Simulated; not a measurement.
# Electron bands of ZrO₂ by PBEsol and r²SCAN

ZrO₂ (space group Fm3̄m, No. 225), a = 5.064 Å. The same cell and path were run with PBEsol and r²SCAN. Each set has its zero at its own valence-band top.

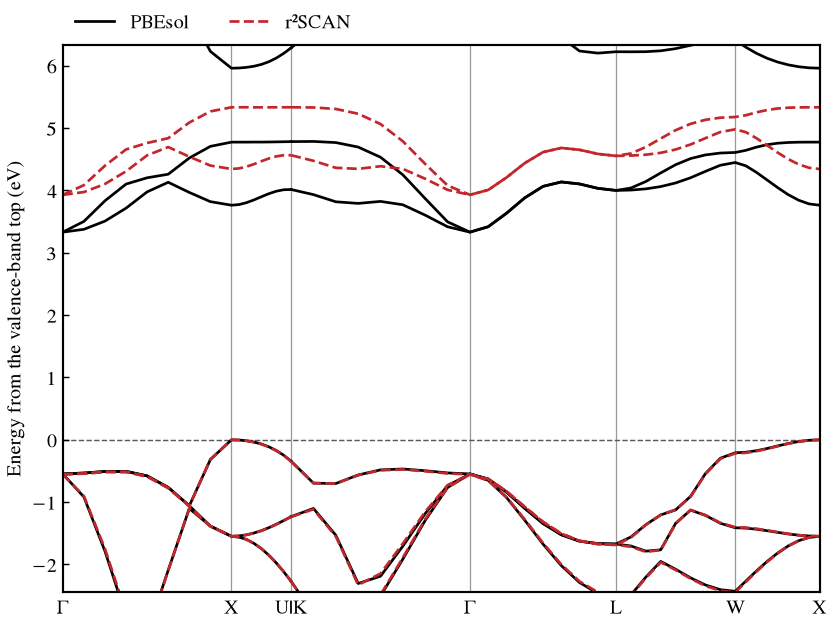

```
functional  gap on the path (eV)  smallest vertical gap (eV)  valence top  conduction bottom
    PBEsol                  3.33                        3.76            X                  Γ
    r²SCAN                  3.93                        4.34            X                  Γ
```

r²SCAN gives the widest gap on this path, 3.93 eV, and PBEsol the narrowest, 3.33 eV: 0.60 eV apart. Both band edges stay at the same points. Pure ZrO₂ takes this form only at high temperature.

Values given without a source come from calculations.

Measured cost of the runs behind these results (SCF, dense-mesh levels and bands, from a saved state, ZrO2, 3 atoms, k-mesh 6×6×6, cutoff 600 eV, dense mesh 18×18×18), all on 8 threads of Arm Neoverse V1, shared host:

| level | wall time |
| --- | --- |
| PBEsol | 1.4 s |
| r2SCAN | 1.9 s |

Each time is that of one step. Some steps read the files of earlier runs, which need not all be listed here.
